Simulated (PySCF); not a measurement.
# BrCl (bromine chloride): r2SCAN/def2-TZVPPD

Aim: the vertical electron affinity of BrCl (bromine chloride) at r2SCAN/def2-TZVPPD, from 2 runs. The job is set up through a Python script.

Program for the calculation: PySCF 2.14.0.

1 further run of the same task is left out (set aside as unsound or not needed).

**The experiment to reproduce.**

From NIST CCCBDB, for the gas: dipole moment 0.52 D.

How close the calculation comes is told below.

### Step 1. Starting point

BrCl has 2 atoms, charge 0, and is taken as a singlet. As SMILES, `ClBr`. The bond length is the measured one.

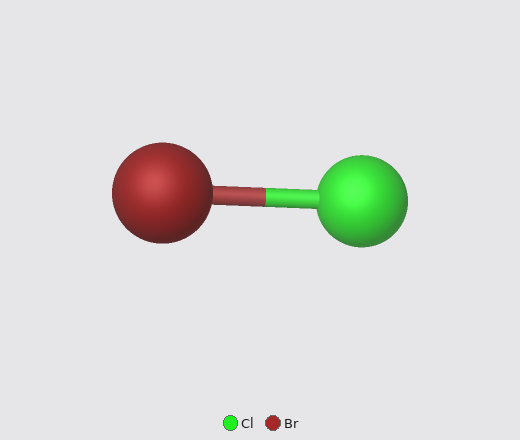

The structure, seen from a chosen angle (chlorine green, bromine red).

### Step 2. The energy at r2SCAN/def2-TZVPPD

Input file mol.xyz:

```xyz
2

Cl     0.000000     0.000000     0.000000
Br     0.000000     0.000000     2.136065
```

Input file job.py:

```python
# bromine chloride
from pyscf import gto, dft

system = gto.Mole()
system.atom = 'mol.xyz'
system.max_memory = 1860
system.verbose = 3
system.basis = 'def2-tzvppd'
system.build()

mf = dft.RKS(system, xc='r2scan')
mf.conv_tol = 1e-10
mf.grids.level = 5
mf.kernel()
if not mf.converged:
    mf = mf.newton().run(mf.mo_coeff, mf.mo_occ)

energy = mf.e_tot
print(f'total energy: {energy:.8f} hartree')
```

Launch:

```console
$ OMP_NUM_THREADS=1 python job.py
```

Standard output:

```text
converged SCF energy = -3034.30058583414
total energy: -3034.30058583 hartree
```

It took 17 s on 1 thread of Arm Neoverse V1, shared host; peak memory 0.58 GiB.

### Step 3. The doublet anion

Input file input.xyz:

```xyz
2
BrCl
Cl     0.000000     0.000000     0.000000
Br     0.000000     0.000000     2.136065
```

Input file run.py:

```python
from pyscf import gto, dft

mol = gto.Mole()
mol.atom = 'input.xyz'
mol.verbose = 4
mol.basis = 'def2-tzvppd'
mol.spin = 1
mol.charge = -1
mol.max_memory = 1860
mol.build()

mf = dft.UKS(mol, xc='r2scan')
mf.conv_tol = 1e-10
mf.grids.level = 5
mf.kernel()
if not mf.converged:
    mf = mf.newton().run(mf.mo_coeff, mf.mo_occ)

e_final = mf.e_tot
print(f'total energy: {e_final:.8f} hartree')
```

Launch:

```console
$ OMP_NUM_THREADS=1 python run.py
```

Standard output:

```text
PySCF version 2.14.0

[INPUT] num. atoms = 2
[INPUT] num. electrons = 53
[INPUT] charge = -1
[INPUT] spin (= nelec alpha-beta = 2S) = 1
[INPUT] symmetry False subgroup None
[INPUT] Mole.unit = angstrom
[INPUT] Symbol           X                Y                Z      unit          X                Y                Z       unit  Magmom
[INPUT]  1 Cl     0.000000000000   0.000000000000   0.000000000000 AA    0.000000000000   0.000000000000   0.000000000000 Bohr   0.0
[INPUT]  2 Br     0.000000000000   0.000000000000   2.136065000000 AA    0.000000000000   0.000000000000   4.036577834269 Bohr   0.0

nuclear repulsion = 147.402087716151
number of shells = 36
number of NR pGTOs = 184
number of NR cGTOs = 108
basis = def2-tzvppd
ecp = {}

[... 37 lines left out ...]
WARN: HOMO -0.159987439933012 >= LUMO -0.159987439933019
[... 50 lines left out ...]
converged SCF energy = -3034.34752736928  <S^2> = 0.75347436  2S+1 = 2.0034713
total energy: -3034.34752737 hartree
```

It took 40 s on 1 thread of Arm Neoverse V1, shared host; peak memory 0.59 GiB.

### Step 4. What came out

At r2SCAN/def2-TZVPPD:

| quantity | value |
| --- | --- |
| singlet BrCl: total energy | -3034.30059 Eh |
| singlet BrCl: dipole moment | 0.43 D |
| singlet BrCl: HOMO energy | -7.37 eV |
| singlet BrCl: LUMO energy | -4.32 eV |
| singlet BrCl: HOMO–LUMO gap | 3.04 eV |
| doublet anion: total energy | -3034.34753 Eh |
| doublet anion: HOMO energy (highest over α and β) | 1.53 eV |
| doublet anion: LUMO energy (lowest over α and β) | 2.87 eV |
| doublet anion: ⟨S²⟩ | 0.753 |
| vertical electron affinity (to the doublet anion) | 1.277 eV |

In words: At fixed nuclei the extra electron is bound by 1.28 eV (123 kJ/mol). At r2SCAN/def2-TZVPPD: Experiment gives 0.52 D for the dipole moment (NIST CCCBDB), so the computed value is 0.09 D (17 %) too low. The HOMO (doublet anion) lies at positive energy, 1.53 eV, as semi-local functionals often give for anions; only total energies tell whether the electron is bound.
